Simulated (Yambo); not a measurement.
# Optical absorption of BeTe with and without excitons

BeTe, cubic, space group F4̄3m (No. 216), with a = 5.663 Å. Yambo solved the Bethe–Salpeter equation on PBE bands, whose empty ones were raised by 1.10 eV, with 3 filled and 4 empty bands. The dashed curve leaves the interaction of electron and hole out. All lines were widened by a Gaussian of 0.60 eV.

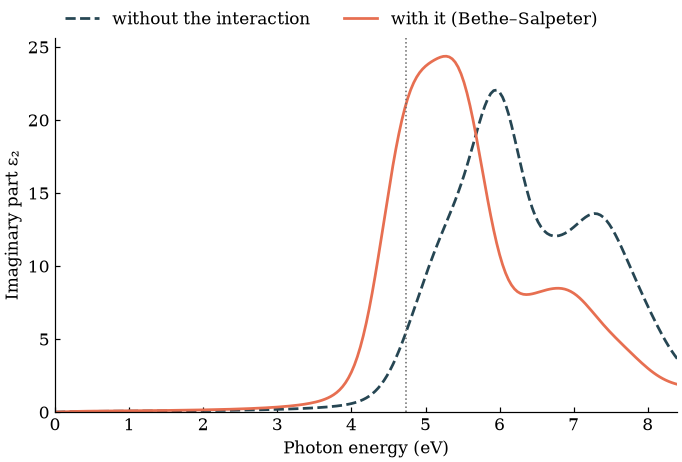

The dotted line marks the smallest vertical gap on the mesh, 4.74 eV. The run's lowest bright exciton lies at 4.54 eV, 0.20 eV below that gap: an electron and a hole bound to each other. The wide lines of the plot merge it with its neighbours. The interaction adds strength to the first part of the spectrum. The tallest peak lies at 5.3 eV with the interaction and at 6.0 eV without.

On a mesh of 8 × 8 × 8 k-points a binding energy isn't settled, but the trend is clear. All energies rest on the gap that was put in, which can be off by over 1 eV. Only the bands nearest the gap take part, so both curves lack strength, most of all at high energy. Spin–orbit coupling, sizeable for Te, isn't included.

Unless a measurement is named, the values are calculated.

Wall times in the study that this comes from, which may hold more runs than are used here (PBE, BeTe, 2 atoms, cutoff 88 Ry), all on 4 MPI ranks of Arm Neoverse V2, shared host:

| program | run | k-mesh | bands | wall time |
| --- | --- | --- | --- | --- |
| Quantum ESPRESSO's pw.x | SCF | 6×6×6 | – | 5.5 s |
| Quantum ESPRESSO's pw.x | states at fixed density | 8×8×8 | 61 | 16 s |

Each time is that of one step. Some steps read the files of earlier runs, which need not all be listed here.
